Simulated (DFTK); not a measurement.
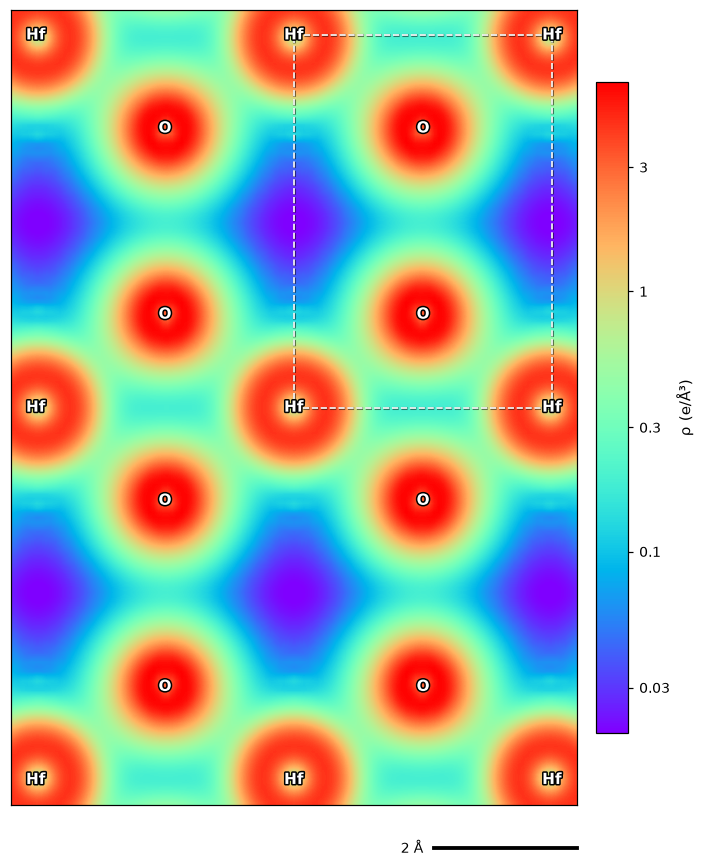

*HfO$_{2}$. Valence electron density on the (100) plane of the conventional cell.*

Space group I4/mmm; changed on purpose from its base cell (strain = 0.02); computed pressure about −9 GPa in this cell.

Level of theory: Kohn-Sham DFT of a periodic cell, PBE, dojo.nc.sr.PBE.v0_4_1.standard.upf (DFTK 0.8.2).

In a pseudopotential calculation such maps are meaningful between the atoms, not at the nuclei.

Input file:

```
using DFTK
using PseudoPotentialData
using Unitful, UnitfulAtomic
using LinearAlgebra, Printf
include("save.jl")
disable_threading()

# lattice vectors are the columns
lattice = austrip(1u"Å") * [           0.0        2.60865        2.60865;
                   2.5575            0.0         2.5575;
                   2.5575         2.5575            0.0]
symbols   = [:Hf, :O, :O]
positions = [[0.0, 0.0, 0.0],
             [0.75, 0.75, 0.75],
             [0.25, 0.25, 0.25]]
pseudopotentials = PseudoFamily("dojo.nc.sr.pbe.v0_4_1.standard.upf")
elements = Dict(s => ElementPsp(s, pseudopotentials) for s in unique(symbols))
atoms    = [elements[s] for s in symbols]

build_model(lattice, positions; symmetries=true) =
    model_DFT(lattice, atoms, positions;
              functionals=PBE(),
              temperature=austrip(0.05u"eV"),
              smearing=Smearing.FermiDirac(),
              symmetries)
Ecut  = 42.0  # hartree
kgrid = [6, 6, 6]
tol   = 1e-6
to_GPa = ustrip(uconvert(u"GPa", 1u"hartree/bohr^3"))

model = build_model(lattice, positions)
basis = PlaneWaveBasis(model; Ecut, kgrid)
display(basis)
scfres = self_consistent_field(basis;
                               tol,
                               nbandsalg=AdaptiveBands(model; n_bands_converge=17))
display(scfres.energies)
@printf "Fermi level: %.6f eV\n" ustrip(auconvert(u"eV", something(scfres.εF, NaN)))
forces = compute_forces_cart(scfres)
println("Forces (eV/Å)")
for (s, f) in zip(symbols, forces)
    @printf "%-3s %12.6f %12.6f %12.6f\n" s ustrip.(auconvert.(u"eV/Å", f))...
end
stress = compute_stresses_cart(scfres)
println("Stress (GPa)")
display(round.(stress * to_GPa; digits=4))
println("Levels at the first k-point (eV): ", round.(ustrip.(auconvert.(u"eV", scfres.eigenvalues[1][1:scfres.n_bands_converge])); digits=4))
save_scf!(scfres; forces, stress)
```

Launched as:

```sh
julia --threads=1 run.jl
```

Below, planes, directions and counts refer to the conventional cell (a = 3.62 Å, b = 3.62 Å, c = 5.22 Å, α = 90.00°, β = 90.00°, γ = 90.00°).

Interpret the plot.

The section cuts through Hf and O sites.
Hf–O (2.23 Å): ρ at the midpoint is about 0.47 e/Å³.
Between the atoms the lowest density in this plane is 0.02 e/Å³.

Time and hardware: the PBE single point behind this (3 atoms in its input) took 2 min of wall time on one thread of Intel Xeon 6975P-C (Granite Rapids). The host was shared with other jobs.
